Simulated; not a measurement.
# SiH₃+ (triplet): from Hartree-Fock to the top rungs, cc-pVDZ

Aim: climb from Hartree-Fock through coupled cluster and multireference methods for SiH₃+ (triplet) at one geometry and basis, and see what each rung misses.

Computed with an electronic-structure code, Gaussian basis. Level: cc-pVDZ, core rule «outside noble gas», up to 5 orbitals frozen.

To be run: UHF; CCSD(T) on ROHF; CCSD(T) on UHF; BCCD(T) on ROHF; CISD; CCSDT(Q) on ROHF; CCSDT(Q) on UHF; CISDTQ; CASSCF and MRCISD+Q, 6 electrons in 7 orbitals; CASSCF and NEVPT2, 6 electrons in 7 orbitals; Full CI.

19 further runs of the same task are left out: 5 for a known fault of the program, 8 that didn't finish, 6 set aside as unsound or not needed.

**1. The system**

The geometry is a PBE0/def2-TZVP stationary point (not a proven minimum) of the parent state, kept for this charge and spin.

4 atoms, charge 1, spin multiplicity 3.

Atoms are counted from 1 here; the program's logs count them from 0.

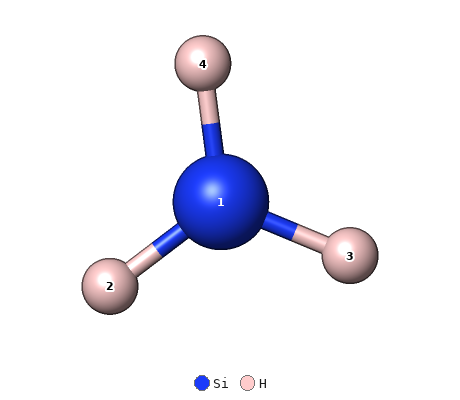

The structure; silicon blue, hydrogen pink; atoms are numbered from 1 in the order of the file.

In the tables R marks a restricted open-shell determinant and U an unrestricted one; 'valence' is the active space of 6 electrons in 7 orbitals; energies count from the table's Hartree-Fock row.

**2. UHF**

in.yaml

```yaml
crystal:
  periodic: [false, false, false]
  atoms:
    - {symbol: Si, position_ang: [0.000000, 0.000000, 0.000000]}
    - {symbol: H, position_ang: [1.471943, 0.014227, -0.000096]}
    - {symbol: H, position_ang: [-0.748293, 1.267623, -0.002905]}
    - {symbol: H, position_ang: [-0.723650, -1.281850, 0.003001]}
basis:
  gaussian: {orbitals: cc-pVDZ}
total_charge: 1
magnetization: {spin_polarized: true, initial_magnetization: 2}
hamiltonian: {xc: hf}
output: {orbitals: {seedname: orbitals}}
```

Command:

```bash
> dft run in.yaml --threads 1 --pin off --events-out ev --progress --plain --max-ram 2393MiB
```

Standard output:

```text
Functional definition: HF
  name "HF"
  cite "Fock, Z. Phys. 61, 126 (1930) doi:10.1007/BF01340294"
  parent pbe
  exchange = exact_x
  correlation = 0
311 factors; integrals over basis functions are off by at most 1.2e-3 eV
mean field evaluation 1: about -7894.6575 eV, gradient 7.9e0 eV
mean field evaluation 2: about -7894.6593 eV, gradient 7.9e0 eV
mean field evaluation 4: about -7895.4351 eV, gradient 1.1e0 eV
mean field evaluation 8: about -7895.4674 eV, gradient 5.8e-4 eV
mean field evaluation 16: about -7895.5136 eV, gradient 4.1e-2 eV
mean field evaluation 32: about -7890.0869 eV, gradient 1.8e1 eV
mean field evaluation 64: about -7895.5118 eV, gradient 5.8e-2 eV
mean field evaluation 96: about -7895.5138 eV, gradient 4.5e-2 eV
mean field -7895.51383768 eV, -290.1547817632 hartree, gradient 1.3e-5 eV, S^2 2.007396; 4 other end points of the search recorded, 0 dependent functions left out
reference -7895.51383768 eV, -290.1547817632 hartree; 9, 7 occupied and 24, 26 virtual orbitals, 311 factors
Total energy: -7895.51383768 eV, -290.1547817632 hartree
```

Run time: 0.9 s. Hardware: 1 thread of Arm Neoverse V1, shared host.

From the report: ⟨S²⟩ of the determinant 2.007 (pure triplet: 2.00).

**3. CCSD(T) on ROHF**

in.yaml: that of step 2 with these lines changed.

```diff
@@ -10,4 +10,3 @@
 total_charge: 1
-magnetization: {spin_polarized: true, initial_magnetization: 2}
-hamiltonian: {xc: hf}
-output: {orbitals: {seedname: orbitals}}
+magnetization: {spin_polarized: false, initial_magnetization: 2}
+correlation: {method: ccsd_t, electrons: outside_noble_gas}
```

Launched as before.

Standard output (excerpt; [...] marks lines left out):

```text
Functional definition: HF
  name "HF"
  cite "Fock, Z. Phys. 61, 126 (1930) doi:10.1007/BF01340294"
  parent pbe
[...]
311 factors; integrals over basis functions are off by at most 1.2e-3 eV
[...]
mean field -7895.44385462 eV, -290.1522099334 hartree, gradient 9.0e-7 eV, S^2 2.000000; 6 other end points of the search recorded, 0 dependent functions left out
[...]
determinant -7895.44385462 eV, -290.1522099334 hartree, with singles and doubles -7898.36647512 eV, -290.2596142555 hartree
determinant -7895.16553613 eV, -290.1419819172 hartree, with singles and doubles -7898.39260093 eV, -290.2605743613 hartree
determinant -7895.44385462 eV, -290.1522099334 hartree, with singles and doubles -7898.38413474 eV, -290.2602632345 hartree
determinant -7895.16553613 eV, -290.1419819172 hartree, with singles and doubles -7898.39281182 eV, -290.2605821116 hartree
5 core orbitals not correlated: weight in the atoms' cores, before any rotation towards them, 1.000 or more for the frozen orbitals, at most 0.000 for the correlated occupied ones
reference -7895.16553613 eV, -290.1419819172 hartree; 4, 2 occupied and 24, 26 virtual orbitals, 311 factors
second order -2.36761663 eV of doubles, -0.13339904 eV of singles
cycle   1  -3.22727890 eV  change   -3.2e-6 eV  update   1.1e-6
perturbative correction -0.07867324 eV, -0.0028911882 hartree
Total energy: -7898.47148826 eV, -290.2634734173 hartree
```

Run time: 1.1 s. Hardware: 1 thread of Arm Neoverse V1, shared host.

From the report: correlation -3.3060 eV; T1 0.027; largest double amplitude 0.10.

**4. CCSD(T) on UHF**

in.yaml: that of step 3 with these lines changed.

```diff
@@ -10,3 +10,3 @@
 total_charge: 1
-magnetization: {spin_polarized: false, initial_magnetization: 2}
+magnetization: {spin_polarized: true, initial_magnetization: 2}
 correlation: {method: ccsd_t, electrons: outside_noble_gas}
```

Launched as before.

Standard output (excerpt; [...] marks lines left out):

```text
Functional definition: HF
  name "HF"
  cite "Fock, Z. Phys. 61, 126 (1930) doi:10.1007/BF01340294"
  parent pbe
[...]
311 factors; integrals over basis functions are off by at most 1.2e-3 eV
[...]
mean field -7895.51383768 eV, -290.1547817632 hartree, gradient 3.0e-6 eV, S^2 2.007396; 10 other end points of the search recorded, 0 dependent functions left out
determinant -7895.51383768 eV, -290.1547817632 hartree, with singles and doubles -7898.37070953 eV, -290.2597698675 hartree
determinant -7895.46736491 eV, -290.1530739206 hartree, with singles and doubles -7898.39999500 eV, -290.2608460884 hartree
determinant -7895.51383768 eV, -290.1547817632 hartree, with singles and doubles -7898.38607999 eV, -290.2603347213 hartree
determinant -7895.46736491 eV, -290.1530739206 hartree, with singles and doubles -7898.40032087 eV, -290.2608580638 hartree
5 core orbitals not correlated: weight in the atoms' cores, before any rotation towards them, 1.000 or more for the frozen orbitals, at most 0.000 for the correlated occupied ones
reference -7895.46736491 eV, -290.1530739206 hartree; 4, 2 occupied and 24, 26 virtual orbitals, 311 factors
second order -2.15055689 eV of doubles, -0.00000000 eV of singles
cycle   1  -2.93295544 eV  change    5.1e-7 eV  update   8.4e-7
perturbative correction -0.07178648 eV, -0.0026381046 hartree
Total energy: -7898.47210684 eV, -290.2634961497 hartree
```

It took 1.3 s on 1 thread of Arm Neoverse V1, shared host.

From the report: ⟨S²⟩ of the determinant 2.061 (pure triplet: 2.00); correlation -3.0047 eV; T1 0.025; largest double amplitude 0.10.

**5. BCCD(T) on ROHF**

in.yaml: that of step 4 with these lines changed.

```diff
@@ -10,3 +10,3 @@
 total_charge: 1
-magnetization: {spin_polarized: true, initial_magnetization: 2}
-correlation: {method: ccsd_t, electrons: outside_noble_gas}
+magnetization: {spin_polarized: false, initial_magnetization: 2}
+correlation: {method: bccd_t, electrons: outside_noble_gas}
```

Same command.

Standard output (excerpt; [...] marks lines left out):

```text
Functional definition: HF
  name "HF"
  cite "Fock, Z. Phys. 61, 126 (1930) doi:10.1007/BF01340294"
  parent pbe
[...]
311 factors; integrals over basis functions are off by at most 1.2e-3 eV
[...]
mean field -7895.44385462 eV, -290.1522099334 hartree, gradient 9.0e-7 eV, S^2 2.000000; 6 other end points of the search recorded, 0 dependent functions left out
[...]
determinant -7895.44385462 eV, -290.1522099334 hartree, with singles and doubles -7898.36647512 eV, -290.2596142555 hartree
determinant -7895.16553613 eV, -290.1419819172 hartree, with singles and doubles -7898.39260093 eV, -290.2605743613 hartree
determinant -7895.44385462 eV, -290.1522099334 hartree, with singles and doubles -7898.38413474 eV, -290.2602632345 hartree
determinant -7895.16553613 eV, -290.1419819172 hartree, with singles and doubles -7898.39281182 eV, -290.2605821116 hartree
5 core orbitals not correlated: weight in the atoms' cores, before any rotation towards them, 1.000 or more for the frozen orbitals, at most 0.000 for the correlated occupied ones
reference -7895.16553613 eV, -290.1419819172 hartree; 4, 2 occupied and 24, 26 virtual orbitals, 311 factors
second order -2.36761663 eV of doubles, -0.13339904 eV of singles
cycle   1  -3.23300783 eV  change   -5.7e-3 eV  update   4.6e-3
[...]
cycle   8  -3.22913281 eV  change    2.6e-6 eV  update   3.9e-6
perturbative correction -0.07666938 eV, -0.0028175477 hartree
Total energy: -7898.47133831 eV, -290.2634679069 hartree
```

It took 1.6 s on 1 thread of Arm Neoverse V1, shared host.

From the report: correlation -3.3058 eV; largest double amplitude 0.10.

**6. CISD**

in.yaml: that of step 5 with these lines changed.

```diff
@@ -11,2 +11,2 @@
 magnetization: {spin_polarized: false, initial_magnetization: 2}
-correlation: {method: bccd_t, electrons: outside_noble_gas}
+correlation: {active_space: {ras: {orbitals: [2, 2, 24], electrons: 6, max_holes: 2, max_particles: 2}, fixed_orbitals: true}}
```

Same command.

Standard output:

```text
Functional definition: HF
  name "HF"
  cite "Fock, Z. Phys. 61, 126 (1930) doi:10.1007/BF01340294"
  parent pbe
  exchange = exact_x
  correlation = 0
311 factors; integrals over basis functions are off by at most 1.2e-3 eV
mean field evaluation 1: about -7894.6158 eV, gradient 8.8e0 eV
mean field evaluation 2: about -7894.6174 eV, gradient 8.8e0 eV
mean field evaluation 4: about -7895.1650 eV, gradient 3.1e-1 eV
mean field evaluation 8: about -7895.1655 eV, gradient 6.2e-5 eV
mean field evaluation 16: about -7895.4437 eV, gradient 1.0e-1 eV
mean field evaluation 32: about -7895.4438 eV, gradient 2.1e-2 eV
mean field -7895.44385462 eV, -290.1522099334 hartree, gradient 9.0e-7 eV, S^2 2.000000; 5 other end points of the search recorded, 0 dependent functions left out
reference -7895.44385462 eV, -290.1522099334 hartree; 9, 7 occupied and 24, 26 virtual orbitals, 311 factors
state -7898.31097378 eV, -290.2575746190 hartree
Total energy: -7898.31097378 eV, -290.2575746190 hartree
```

Wall time 0.81 s (1 thread of Arm Neoverse V1, shared host).

From the report: 11,958 determinants.

**7. CCSDT(Q) on ROHF**

in.yaml: that of step 6 with these lines changed.

```diff
@@ -11,2 +11,2 @@
 magnetization: {spin_polarized: false, initial_magnetization: 2}
-correlation: {active_space: {ras: {orbitals: [2, 2, 24], electrons: 6, max_holes: 2, max_particles: 2}, fixed_orbitals: true}}
+correlation: {method: ccsdt_q, electrons: outside_noble_gas}
```

Same command.

Standard output (excerpt; [...] marks lines left out):

```text
Functional definition: HF
  name "HF"
  cite "Fock, Z. Phys. 61, 126 (1930) doi:10.1007/BF01340294"
  parent pbe
[...]
612 factors; integrals over basis functions are off by at most 2.4e-7 eV
[...]
mean field -7895.44389458 eV, -290.1522114016 hartree, gradient 9.0e-7 eV, S^2 2.000000; 6 other end points of the search recorded, 0 dependent functions left out
[...]
determinant -7895.44389458 eV, -290.1522114016 hartree, with singles and doubles -7898.36651063 eV, -290.2596155606 hartree
determinant -7895.16557462 eV, -290.1419833320 hartree, with singles and doubles -7898.39262619 eV, -290.2605752899 hartree
determinant -7895.44389458 eV, -290.1522114016 hartree, with singles and doubles -7898.38415930 eV, -290.2602641370 hartree
determinant -7895.16557462 eV, -290.1419833320 hartree, with singles and doubles -7898.39283691 eV, -290.2605830335 hartree
5 core orbitals not correlated: weight in the atoms' cores, before any rotation towards them, 1.000 or more for the frozen orbitals, at most 0.000 for the correlated occupied ones
reference -7895.16557462 eV, -290.1419833320 hartree; 4, 2 occupied and 24, 26 virtual orbitals, 612 factors
second order -2.36763298 eV of doubles, -0.13339964 eV of singles
cycle   1  -3.00170456 eV  change   -5.0e-1 eV  update   6.4e-2
[...]
cycle  15  -3.32847829 eV  change    9.9e-8 eV  update   1.3e-7
perturbative correction -0.00303933 eV, -0.0001116933 hartree
Total energy: -7898.49709225 eV, -290.2644143464 hartree
```

Run time: 4.6 s. Hardware: 1 thread of Arm Neoverse V1, shared host.

From the report: correlation -3.3315 eV; T1 0.027; largest double amplitude 0.10.

(Continued in part 2 of 2.)
